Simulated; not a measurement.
# Angle-resolved view of trilayer T-SnS2

Wanted: the bands by layer, the work function or ionisation potential, and valence spectra of trilayer T-SnS2.

Calculated with an electronic-structure code; DFT, PBEsol, plane-wave PAW, default files, scalar-relativistic, in the first sound run; inputs show where later runs differ.

## Step 1: Set-up

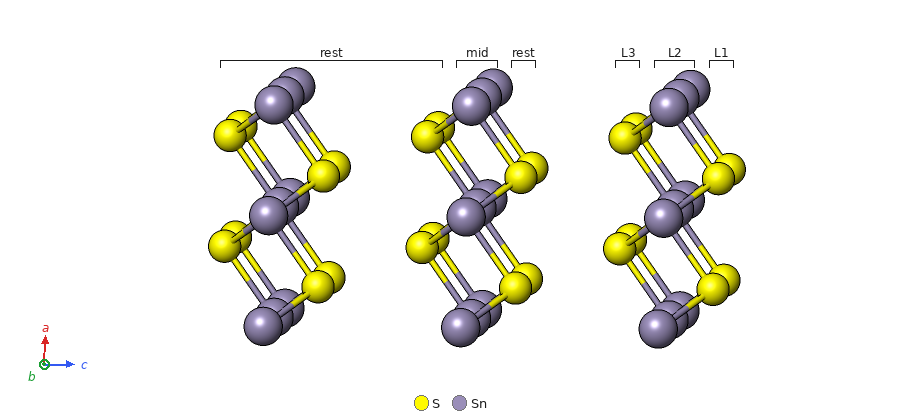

Start, viewed from the side, with the c axis across the page; sulfur yellow, tin purple. 2×2×1 cells are drawn. Some periodic images of atoms are drawn too.

The cell holds 9 atoms: 6 S and 3 Sn. Cell: a = 3.639 Å, b = 3.639 Å, c = 29.670 Å, α = 90.0°, β = 90.0°, γ = 120.0°. It derives from SnS2. How the cell was made: sheets cut from a layered crystal; 3 sheets. Regions: L1, 1 atom (1 S); L2, 1 atom (1 Sn); L3, 1 atom (1 S); mid, 1 atom (1 Sn); rest, 5 atoms (4 S and 1 Sn). Vacuum lies along c.

## Step 2: Relaxation

Levels and vacuum steps follow bond lengths, so the atoms are relaxed first. A dispersion term is on, which sets the spacing of the sheets.

The input, input.yaml:

```yaml
crystal:
  lattice:
    - [3.639, 0.0, 0.0]
    - [-1.8195, 3.151466444, 0.0]
    - [0.0, 0.0, 29.67]
  atoms:
    - { symbol: S, position: [0.333333333, 0.666666667, 0.747219414] }
    - { symbol: Sn, position: [0.0, 0.0, 0.697775531] }
    - { symbol: S, position: [0.666666667, 0.333333333, 0.648331648] }
    - { symbol: S, position: [0.333333333, 0.666666667, 0.549443883] }
    - { symbol: Sn, position: [0.0, 0.0, 0.5] }
    - { symbol: S, position: [0.666666667, 0.333333333, 0.450556117] }
    - { symbol: S, position: [0.333333333, 0.666666667, 0.351668352] }
    - { symbol: Sn, position: [0.0, 0.0, 0.302224469] }
    - { symbol: S, position: [0.666666667, 0.333333333, 0.252780586] }
kpoints:
  mp_grid: { grid: [6, 6, 1] }
scf:
  occupations: { method: fermi_dirac, width: 0.02 }
  n_extra_bands: 9
hamiltonian:
  xc: pbesol
  pseudopotentials: { kind: paw }
  dispersion: d3bj
output:
  forces: true
  write_potential: true
  volumetric_format: []
relax:
  f_tol: 0.03
  max_steps: 45
```

Launch:

```sh
> dft run input.yaml --threads 4 --pin off --max-ram 10240MiB --backend cpu --events-out ev --progress --plain --runs-dir out
```

Numbers of over 12 decimals in the logs are rounded to 6 here.

Output:

```text
scf.n_extra_bands = 9 over 39 filled bands (N_el = 78.0): the run solves 48 bands
Engine: dft, aarch64-unknown-linux-gnu
Pseudopotentials: kind: paw
Pseudopotential: S, paw, valence charge 6, recommended cutoff 420 eV (normal), S.paw
Pseudopotential: Sn, paw, valence charge 14, recommended cutoff 420 eV (normal), Sn.paw
Functional definition: PBEsol
  exchange = pbesol_x
  correlation = pbesol_c
Crystal: 9 atoms, lattice volume = 340.261 Å³
Basis set: ecut = 420 eV, 6543 PW (Γ), exchange–correlation on 50×50×400 points (8 copies of the dense FFT grid, shifted against one another)
Bands: 48, of which v1, the nominal top of the filled ones, is band 39 counted from 1 (38 counted from 0)
Symmetry: 12 space group operations
Space group: P-3m1 (ITA 164), of the structure as read, at distance tolerance 7.0e-5 Å
k-points: 7 of 36
Non-local potential: S, projectors of the file, l = 0: 2, l = 1: 2, l = 2: 2
Non-local potential: Sn, projectors of the file, l = 0: 2, l = 1: 2, l = 2: 2, l = 3: 2
PAW form: soft (Blöchl's): semilocal exchange-correlation on the pseudo side does not see the compensation charge
PAW frozen core: S, regenerated for the run's functional, and the local potential with it (the file was generated under x = pbe(κ = 0.804, μ = 0.219515), c = pbe(β = 0.066725))
PAW frozen core: Sn, regenerated for the run's functional, and the local potential with it (the file was generated under x = pbe(κ = 0.804, μ = 0.219515), c = pbe(β = 0.066725))
PAW one-centre angular grid: S, 110 points (default); XC on 64 Gauss nodes
PAW one-centre angular grid: Sn, 590 points (default); XC on 64 Gauss nodes
Initial density: superposition of atomic densities (neutral atoms: chi_scale 0, normalization atom), corrected by the library's trained network
Initial wavefunctions: pseudopotential atomic-orbital guess
Functional: x = pbesol(κ = 0.804, μ = 0.123457), c = pbesol(β = 0.046)
SCF iter   1: F=—  HF=-23164.718116 eV  |F-HF|=—  |Δ(HF+E_count)|=         —  Δρ=3.78e-3  dr2=8.08e-2  ethr=1.77e-3  ⟨swp⟩=11.9  Hψ=1848  notcnv=0
preconditioner: auto → Resta (q_TF=auto, 2.134 Å⁻¹)  ε∞=2.3  [insulator: Δε(μ)=1.443 eV  Ē_g=15.515 eV  σ=0.020 eV  W_gap=1.00  n_scr=62 (ndim 8)  ℏωp=17.8 eV  f_vac=0.405  D(μ)=0.00/eV (n_scr^D=0)  ε∞_Penn≈2.3  vacuum switching on, ρ_ref=1.7e-2 e/Å³]
SCF iter   2: F=—  HF=-23164.692066 eV  |F-HF|=—  |Δ(HF+E_count)|=   2.61e-2  Δρ=1.26e-3  dr2=8.60e-3  ethr=1.04e-4  ⟨swp⟩=3.1  Hψ=574  notcnv=0  defer=22
SCF iter   3: F=—  HF=-23164.691579 eV  |F-HF|=—  |Δ(HF+E_count)|=   4.87e-4  Δρ=6.81e-4  dr2=8.33e-3  ethr=1.10e-5  ⟨swp⟩=2.7  Hψ=645  notcnv=0  defer=22
SCF iter   4: F=—  HF=-23164.690978 eV  |F-HF|=—  |Δ(HF+E_count)|=   6.01e-4  Δρ=3.18e-4  dr2=8.19e-4  ethr=1.07e-5  ⟨swp⟩=2.4  Hψ=435  notcnv=0  defer=22
SCF iter   5: F=—  HF=-23164.691080 eV  |F-HF|=—  |Δ(HF+E_count)|=   1.02e-4  Δρ=1.36e-4  dr2=4.85e-5  ethr=1.05e-6  ⟨swp⟩=2.0  Hψ=386  notcnv=0  defer=22
SCF iter   6: F=-23164.691119 eV  HF=-23164.691119 eV  |F-HF|=6.89e-7  |Δ(HF+E_count)|=   3.92e-5  Δρ=1.97e-5  dr2=2.55e-6  ethr=2.88e-8  ⟨swp⟩=12.7  Hψ=3049  notcnv=0
SCF 1 converged in 6 iterations: F = -23164.691119 eV  dr2 = 2.55e-6
  Residual-converged pass: ⟨swp⟩=1.0  Hψ=364  notcnv=0  max |occ|·‖R‖ = 7.1e-9 eV (tolerance 1.0e-8 eV)  dr2=2.55e-6  dr2_onsite=4.06e-8  max |Δocc| = 7.9e-27
  greatest PAW one-centre occupation: 0.994 electrons in one spin orbital (limit 2), on the Sn atom at site 7 (counted from 0), in its partial waves of l = 2
relax step   1: F+E_penalty+E_count = -23164.69111872 eV  Δ(F+E_penalty+E_count) = +0.000e0 eV  max|allowed force component| = 1.240e-1 eV/Å  Δτ_max = 0.0000 Å  (6 SCF iters, dr2 threshold 2.25e-5 eV, accepted)
Initial density: handed on by an earlier stage of this run
Initial wavefunctions: those handed on with the density
iter 1 solved again at ethr=2.24e-4 eV; its pass at ethr=3.10e-3 eV (dr2=1.75e-1 eV) is discarded
SCF iter   1: F=—  HF=-23164.764957 eV  |F-HF|=—  |Δ(HF+E_count)|=         —  Δρ=9.27e-3  dr2=1.77e-1  ethr=2.24e-4  ⟨swp⟩=1.6  Hψ=1619  notcnv=0  defer=10
preconditioner: auto → Resta (q_TF=auto, 2.134 Å⁻¹)  ε∞=2.3  [insulator: Δε(μ)=1.432 eV  Ē_g=15.491 eV  σ=0.020 eV  W_gap=1.00  n_scr=62 (ndim 8)  ℏωp=17.8 eV  f_vac=0.415  D(μ)=0.00/eV (n_scr^D=0)  ε∞_Penn≈2.3  vacuum switching on, ρ_ref=1.7e-2 e/Å³]
SCF iter   2: F=—  HF=-23164.735502 eV  |F-HF|=—  |Δ(HF+E_count)|=   2.95e-2  Δρ=4.37e-3  dr2=8.56e-2  ethr=2.24e-4  ⟨swp⟩=2.7  Hψ=432  notcnv=0  defer=10
SCF iter   3: F=—  HF=-23164.734137 eV  |F-HF|=—  |Δ(HF+E_count)|=   1.37e-3  Δρ=3.14e-3  dr2=1.16e-1  ethr=1.10e-4  ⟨swp⟩=3.4  Hψ=457  notcnv=0  defer=20
SCF iter   4: F=—  HF=-23164.721305 eV  |F-HF|=—  |Δ(HF+E_count)|=   1.28e-2  Δρ=3.19e-4  dr2=2.12e-4  ethr=1.10e-4  ⟨swp⟩=2.9  Hψ=463  notcnv=0  defer=22
SCF iter   5: F=—  HF=-23164.721479 eV  |F-HF|=—  |Δ(HF+E_count)|=   1.74e-4  Δρ=1.22e-4  dr2=3.86e-5  ethr=2.72e-7  ⟨swp⟩=2.9  Hψ=626  notcnv=0  defer=22
SCF iter   6: F=—  HF=-23164.721479 eV  |F-HF|=—  |Δ(HF+E_count)|=   1.95e-7  Δρ=2.98e-5  dr2=5.93e-6  ethr=4.95e-8  ⟨swp⟩=2.0  Hψ=475  notcnv=0  defer=22
SCF iter   7: F=-23164.721478 eV  HF=-23164.721479 eV  |F-HF|=3.98e-7  |Δ(HF+E_count)|=   1.28e-7  Δρ=1.05e-5  dr2=6.31e-7  ethr=1.23e-9  ⟨swp⟩=11.6  Hψ=2812  notcnv=0
SCF 2 converged in 7 iterations: F = -23164.721478 eV  dr2 = 6.31e-7
relax step   2: F+E_penalty+E_count = -23164.72147820 eV  Δ(F+E_penalty+E_count) = -3.036e-2 eV  max|allowed force component| = 1.548e-1 eV/Å  Δτ_max = 0.1945 Å  (7 SCF iters, dr2 threshold 9.61e-7 eV, accepted)
SCF iter   1: F=—  HF=-23164.764769 eV  |F-HF|=—  |Δ(HF+E_count)|=         —  Δρ=8.14e-3  dr2=1.37e-1  ethr=1.80e-3  ⟨swp⟩=7.0  Hψ=1144  notcnv=0  defer=4
preconditioner: auto → Resta (q_TF=auto, 2.134 Å⁻¹)  ε∞=2.3  [insulator: Δε(μ)=1.343 eV  Ē_g=15.526 eV  σ=0.020 eV  W_gap=1.00  n_scr=62 (ndim 8)  ℏωp=17.8 eV  f_vac=0.426  D(μ)=0.00/eV (n_scr^D=0)  ε∞_Penn≈2.3  vacuum switching on, ρ_ref=1.7e-2 e/Å³]
SCF iter   2: F=—  HF=-23164.744973 eV  |F-HF|=—  |Δ(HF+E_count)|=   1.98e-2  Δρ=3.93e-3  dr2=6.57e-2  ethr=1.76e-4  ⟨swp⟩=2.9  Hψ=463  notcnv=0  defer=22
SCF iter   3: F=—  HF=-23164.744457 eV  |F-HF|=—  |Δ(HF+E_count)|=   5.16e-4  Δρ=2.77e-3  dr2=9.72e-2  ethr=8.43e-5  ⟨swp⟩=3.4  Hψ=463  notcnv=0  defer=22
SCF iter   4: F=—  HF=-23164.733871 eV  |F-HF|=—  |Δ(HF+E_count)|=   1.06e-2  Δρ=3.21e-4  dr2=2.30e-4  ethr=8.43e-5  ⟨swp⟩=3.0  Hψ=440  notcnv=0  defer=22
SCF iter   5: F=—  HF=-23164.734039 eV  |F-HF|=—  |Δ(HF+E_count)|=   1.67e-4  Δρ=8.36e-5  dr2=3.25e-5  ethr=2.95e-7  ⟨swp⟩=2.7  Hψ=653  notcnv=0  defer=22
SCF iter   6: F=—  HF=-23164.734032 eV  |F-HF|=—  |Δ(HF+E_count)|=   6.89e-6  Δρ=3.14e-5  dr2=2.43e-6  ethr=4.17e-8  ⟨swp⟩=2.0  Hψ=573  notcnv=0  defer=22
SCF iter   7: F=-23164.734033 eV  HF=-23164.734033 eV  |F-HF|=1.75e-7  |Δ(HF+E_count)|=   1.10e-6  Δρ=9.26e-6  dr2=3.83e-7  ethr=1.92e-9  ⟨swp⟩=12.0  Hψ=2807  notcnv=0
SCF 3 converged in 7 iterations: F = -23164.734033 eV  dr2 = 3.83e-7
relax step   3: F+E_penalty+E_count = -23164.73403293 eV  Δ(F+E_penalty+E_count) = -1.255e-2 eV  max|allowed force component| = 7.318e-2 eV/Å  Δτ_max = 0.1682 Å  (7 SCF iters, dr2 threshold 1.50e-6 eV, accepted)
[...]
relax step   4: F+E_penalty+E_count = -23164.73503374 eV  Δ(F+E_penalty+E_count) = -1.001e-3 eV  max|allowed force component| = 5.180e-3 eV/Å  Δτ_max = 0.0279 Å  (6 SCF iters, dr2 threshold 1.20e-6 eV, accepted)
iter 1 solved again at ethr=9.22e-11 eV; its pass at ethr=3.10e-3 eV (dr2=7.19e-8 eV) is discarded
SCF iter   1: F=—  HF=-23164.735062 eV  |F-HF|=—  |Δ(HF+E_count)|=         —  Δρ=5.41e-6  dr2=7.23e-8  ethr=9.22e-11  ⟨swp⟩=1.0  Hψ=840  notcnv=0  defer=22
preconditioner: auto → Resta (q_TF=auto, 2.134 Å⁻¹)  ε∞=2.3  [insulator: Δε(μ)=1.362 eV  Ē_g=15.527 eV  σ=0.020 eV  W_gap=1.00  n_scr=62 (ndim 8)  ℏωp=17.8 eV  f_vac=0.424  D(μ)=0.00/eV (n_scr^D=0)  ε∞_Penn≈2.3  vacuum switching on, ρ_ref=1.7e-2 e/Å³]
SCF iter   2: F=-23164.735034 eV  HF=-23164.735034 eV  |F-HF|=2.66e-9  |Δ(HF+E_count)|=   2.80e-5  Δρ=2.98e-6  dr2=2.73e-8  ethr=9.22e-11  ⟨swp⟩=9.4  Hψ=2293  notcnv=0
SCF 5 converged in 2 iterations: F = -23164.735034 eV  dr2 = 2.73e-8
relax step   5: F+E_penalty+E_count = -23164.73503374 eV  Δ(F+E_penalty+E_count) = -6.010e-9 eV  max|allowed force component| = 5.102e-3 eV/Å  Δτ_max = 0.0000 Å  (2 SCF iters, accepted)
NSCF: frozen V_eff on 7 k-points
the band table was solved once a step of the walk had ended and its energy, with any forces and stress, was formed, with the checks that follow a solve (1771 applications of the Hamiltonian). They found nothing against the state; the energy, forces and stress were not computed again (output.eigenvalues in the input reference)
SCF converged after 2 iterations
Free energy (F): -23164.735034 eV
Harris-Foulkes:  -23164.735034 eV  (|F-HF|=2.66e-9)
Internal energy: -23164.735034 eV  (E = F + TS)
E sigma→0 (E₀):  -23164.735034 eV
Fermi energy:    1.954050 eV
--- Per-component energies (eV) ---
  E_band       = -770.566390
  E_kinetic    = 1204.222482
  E_local      = -53371.468152  (includes V_loc(G=0)·N_el)
  E_nonlocal   = 87.593669
  E_hartree    = 26620.713035
  E_xc         = -1709.420250
  E_vxc        = -809.911593  (∫ρ·V_xc dr)
  E_paw        = -15718.702819  (= ΣΔE_a)
  E_vpaw       = -1122.405924  (= ΣTr[D̂ρ^β])
  E_aug_tail   = 0.000007  (compensation charges beyond the density's cutoff)
  E_ewald      = 19723.452949
  E_disp       = -2.352171  (pairwise vdW)
  E_core_change = 1.226215  (= ΣΔE_core)
  E_smearing   = -0.000000  (= −TS)
  E_closure    = 0.000000  (closes the sum)
  Σ components = -23164.735034   (vs F -23164.735034, Δ=0.00e0)
--- Forces (eV/Å), atoms counted from 1 ---
  atom   1  S      0.00000000    -0.00000000     0.00510178
  atom   2  Sn     0.00000000     0.00000000    -0.00336242
  atom   3  S      0.00000000     0.00000000    -0.00376187
  atom   4  S      0.00000000    -0.00000000     0.00352475
  atom   5  Sn     0.00000000     0.00000000     0.00000000
  atom   6  S      0.00000000     0.00000000    -0.00352475
  atom   7  S      0.00000000    -0.00000000     0.00376187
  atom   8  Sn    -0.00000000    -0.00000000     0.00336242
  atom   9  S      0.00000000     0.00000000    -0.00510178
  max |Σ_I F_I| component: 1.85e-17 eV/Å
--- Band table (eV; the first three rows and the last of 7) ---
  k-point 0: bands = [... 35 lower, 0.9467, 1.0106, 1.0106, 1.1180, 3.2436, 3.7796, 4.2985, 4.7281, ... 5 higher]
  k-point 1: bands = [... 35 lower, 0.8592, 1.0309, 1.1463, 1.2671, 3.8214, 4.0526, 4.2565, 5.6068, ... 5 higher]
  k-point 2: bands = [... 35 lower, 0.6261, 0.8620, 0.9032, 1.0439, 2.8749, 3.2049, 3.4165, 5.8466, ... 5 higher]
  k-point 6: bands = [... 35 lower, 0.3539, 0.3539, 0.9063, 0.9063, 3.1353, 3.7025, 4.2640, 6.6296, ... 5 higher]
--- Relaxed structure (5 steps of the walk, 5 accepted, 0 SCFs on fresh bases) ---
  F+E_penalty+E_count = -23164.73503374 eV   max|allowed force component| = 5.102e-3 eV/Å
  atoms:
    - { symbol: S, position: [0.333333, 0.666667, 0.736791] }
    - { symbol: Sn, position: [0, 0, 0.687205] }
    - { symbol: S, position: [0.666667, 0.333333, 0.637653] }
    - { symbol: S, position: [0.333333, 0.666667, 0.549491] }
    - { symbol: Sn, position: [0, 0, 0.5] }
    - { symbol: S, position: [0.666667, 0.333333, 0.450509] }
    - { symbol: S, position: [0.333333, 0.666667, 0.362347] }
    - { symbol: Sn, position: [0, 0, 0.312795] }
    - { symbol: S, position: [0.666667, 0.333333, 0.263209] }
```

Wall time 8 s (4 threads of Arm Neoverse V2, shared host); peak memory 0.74 GiB; 29 s of CPU time.

Relaxation path:

```csv
step,energy less that of the first step (eV),largest force component (eV/Å)
1,0.0000,0.1240
2,-0.0304,0.1548
3,-0.0429,0.0732
4,-0.0439,0.0052
5,-0.0439,0.0051
```

Forces are held to the 12 operations that the run works with; a distortion that breaks them can't arise in this run.

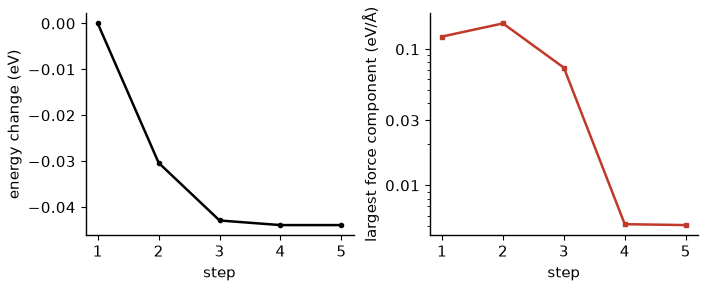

Energy and largest force along the relaxation.

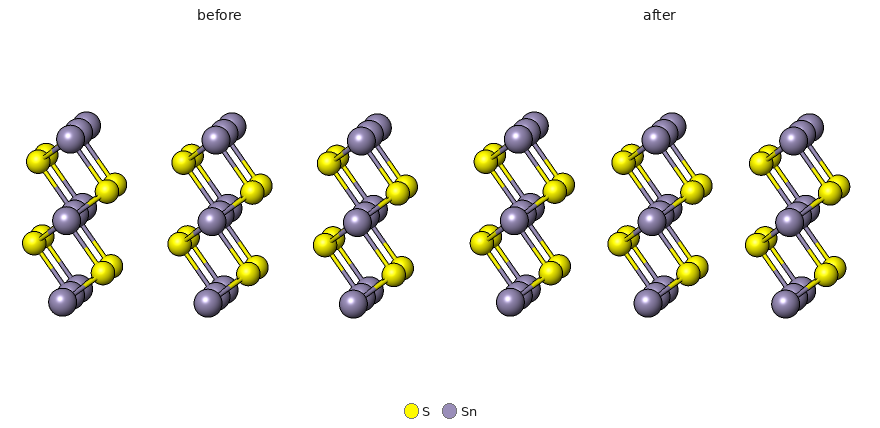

Before and after, at one scale.

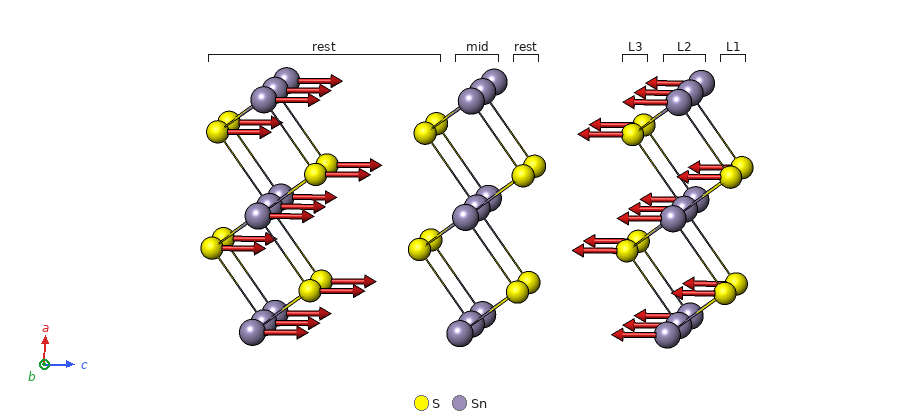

Displacements in the relaxation, exaggerated; the longest in the cell stands for 0.32 Å. 2×2×1 cells are drawn. Some periodic images of atoms are drawn too.

The atoms that moved most (Å):

```csv
atom,dx,dy,dz,length
S3,0.000,0.000,-0.317,0.317
S7,0.000,0.000,0.317,0.317
Sn8,0.000,0.000,0.314,0.314
Sn2,0.000,0.000,-0.314,0.314
S1,0.000,0.000,-0.309,0.309
S9,0.000,0.000,0.309,0.309
```

The relaxed structure:

```cif
data_structure
_symmetry_space_group_name_H-M 'P 1'
_symmetry_Int_Tables_number 1
_cell_length_a 3.6390
_cell_length_b 3.6390
_cell_length_c 29.6700
_cell_angle_alpha 90.000
_cell_angle_beta 90.000
_cell_angle_gamma 120.000
_cell_volume 340.26
loop_
_atom_site_label
_atom_site_type_symbol
_atom_site_fract_x
_atom_site_fract_y
_atom_site_fract_z
_atom_site_occupancy
S1 S 0.33333 0.66667 0.73679 1
Sn2 Sn 0.00000 0.00000 0.68720 1
S3 S 0.66667 0.33333 0.63765 1
S4 S 0.33333 0.66667 0.54949 1
Sn5 Sn 0.00000 0.00000 0.50000 1
S6 S 0.66667 0.33333 0.45051 1
S7 S 0.33333 0.66667 0.36235 1
Sn8 Sn 0.00000 0.00000 0.31280 1
S9 S 0.66667 0.33333 0.26321 1
```

A gap read on the k-mesh alone can miss the band edges.

This step gave:

```
free energy                                                         : -23164.7350 eV
Fermi energy                                                        : 1.954 eV
symmetry operations                                                 : 12
gap on the k-mesh                                                   : 1.362 eV
ionisation potential, upper face                                    : 6.546 eV
upper vacuum level less the lowest empty level (Kohn–Sham affinity) : 5.183 eV
ionisation potential, lower face                                    : 6.546 eV
```

The relaxation ends 4.9 meV an atom lower, with a largest force component of 0.0051 eV/Å.

(Continued in part 2 of 3.)

[Logs are printed without paths, hosts, clocks, repeated set-up lines and the standing remarks that a program may print on its own settings, such as how far it seeks lower states.]

[Hosts, paths, dates, database ids (printed as entryN), source tags and the programs' standing remarks are cut or masked in the printed files.]

[Maps of the electrostatic potential energy from the program leave out the sawtooth potential of an applied field or a dipole correction, so their vacuum need not be flat; work functions include it.]
